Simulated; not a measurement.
# KCNS: crystal structure

KCNS, orthorhombic, space group Pbcm (No. 57), with a = 6.693 Å, b = 6.666 Å and c = 7.517 Å. Cell and atoms were relaxed with r²SCAN.

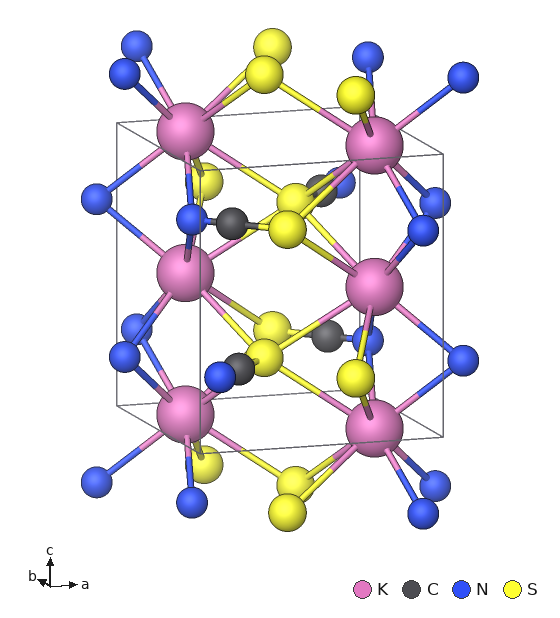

Thin lines mark the conventional cell. Atoms beyond the cell are drawn where they complete the neighbours of those inside.

Each K has four N and four S neighbours, four at 2.96–3.00 Å and four at 3.34–3.43 Å. Around each C lie one N and one S, in a straight line, one at 1.18 Å and one at 1.63 Å. Each N is bound to one C and four K. Each S is bound to one C and four K. Taken together, the bonds run through the whole crystal in three dimensions.

With 4 formula units in a cell of 335.4 Å³ the density is 1.92 g/cm³.

Measured cost: 56 s on 4 threads of Arm Neoverse V1, shared host (cell relaxation, r2SCAN, KCSN, 16 atoms, k-mesh 3×3×3, cutoff 500 eV).
